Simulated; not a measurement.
# Relaxation around C on the Al site in AlN

C on the Al site in AlN, a crystal with space group P6₃mc: charge state +1, in a supercell of 72 atoms. The atoms were relaxed with r²SCAN.

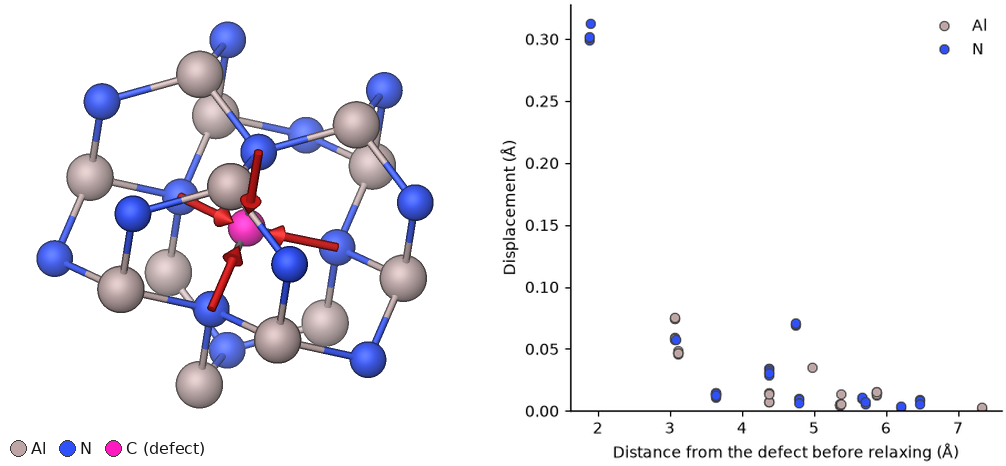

Left: the surroundings of the defect before relaxing, with arrows 5 times as long as the displacements. Right: how far each other atom moves.

The nearest neighbours of the C atom are four N. Their distance from it shrinks from 1.89 to 1.59 Å on average. The largest displacement of another atom is 0.31 Å; beyond 4.7 Å, half the shortest distance between a defect and its periodic image, no atom moves by more than 0.08 Å.

Run time: 53 s on 4 threads of Intel Xeon Platinum 8375C at 2.90GHz (Ice Lake), shared host (relaxation of atoms, r2SCAN, Al35CN36, 72 atoms, charge +1, k-mesh 1×1×1, cutoff 500 eV).
